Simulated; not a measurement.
# How far exchange reaches in CrCl₃

CrCl₃ in the trigonal space group R3̄, with a = 5.996 Å and c = 17.885 Å. The couplings belong to the ferromagnetic state, computed with PBE+U (a plane-wave cutoff of 420 eV and 6 × 6 × 6 k-points), with U = 3.5 eV on Cr d; the moments are 2.81 μB on Cr, counted near the atoms alone. They come from small turns of the moments, whose directions were held while everything else could respond. Energies follow E = −Σ J(ij) e(i)·e(j) over all i ≠ j (each pair enters twice) with unit vectors e; J > 0 favours parallel moments.

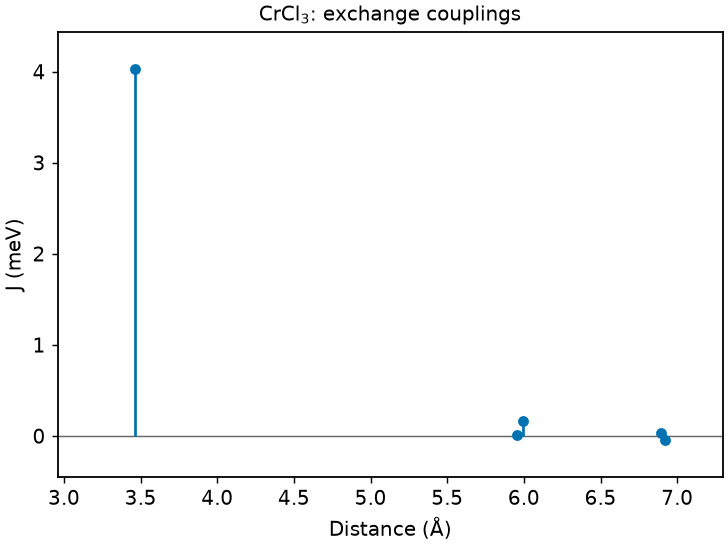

Pairs Cr–Cr at 3.46 Å (3 neighbours) have the strongest coupling: 4.03 meV, which favours parallel moments. No pair farther apart than 3.46 Å has more than a tenth of the largest coupling (pairs were taken out to 12.0 Å). As a check, another collinear order lies 20.5 meV a magnetic atom higher in a self-consistent run, and 24.1 meV by the couplings. The real crystal has ferromagnetic layers that alternate in direction below about 14 K (arXiv:2005.14559); the couplings found here favour parallel layers instead, against experiment. The cell is a computed one from the Materials Project, not a measured one.

What the underlying runs cost (PBE+U, spin-polarised, CrCl3, 8 atoms, k-mesh 6×6×6, cutoff 420 eV), all on 4 threads of Intel Xeon Platinum 8259CL at 2.50GHz (Skylake/Cascade Lake), shared host:

| run | wall time |
| --- | --- |
| SCF | 26 s |
| SCF, exchange couplings and bands, from a saved state | 25 min |

Each time is that of one step. Some steps read the files of earlier runs, which need not all be listed here.
